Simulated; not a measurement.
# CuAu: density of states, r²SCAN and PBEsol

CuAu in the tetragonal space group P4/mmm, with a = 2.811 Å and c = 3.685 Å. The same cell was run with r²SCAN and PBEsol. Each set counts from its own Fermi level. Curves are smoothed (Gaussian, σ = 0.1 eV).

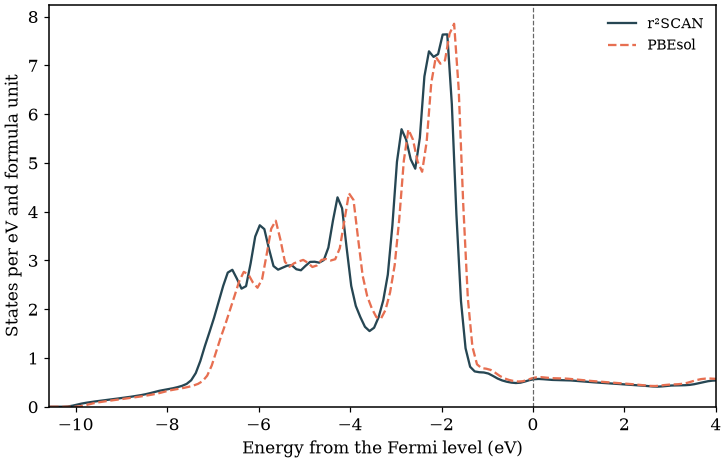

Means are taken over the group of filled bands that holds most of a shell.

| level | states at the Fermi level (per eV and formula unit) | mean energy of filled Au 5d (eV) | mean energy of filled Cu 3d (eV) |
| --- | --- | --- | --- |
| r²SCAN | 0.57 | −4.81 | −2.71 |
| PBEsol | 0.60 | −4.51 | −2.57 |

Counted from the Fermi level, the filled Au 5d states lie at −4.51 eV on average with PBEsol and at −4.81 eV with r²SCAN.

Spin–orbit coupling is left out; it splits the Au 5d level in two, over 1 eV apart.

Values given without a source come from calculations.

Run times and hardware (SCF, bands and DOS, CuAu, 2 atoms, k-mesh 14×14×10, dense mesh 24×24×18), all on 2 threads of Arm Neoverse V2, shared host:

| level | cutoff | wall time |
| --- | --- | --- |
| r2SCAN | 500 eV | 30 s |
| PBEsol | 420 eV | 14 s |
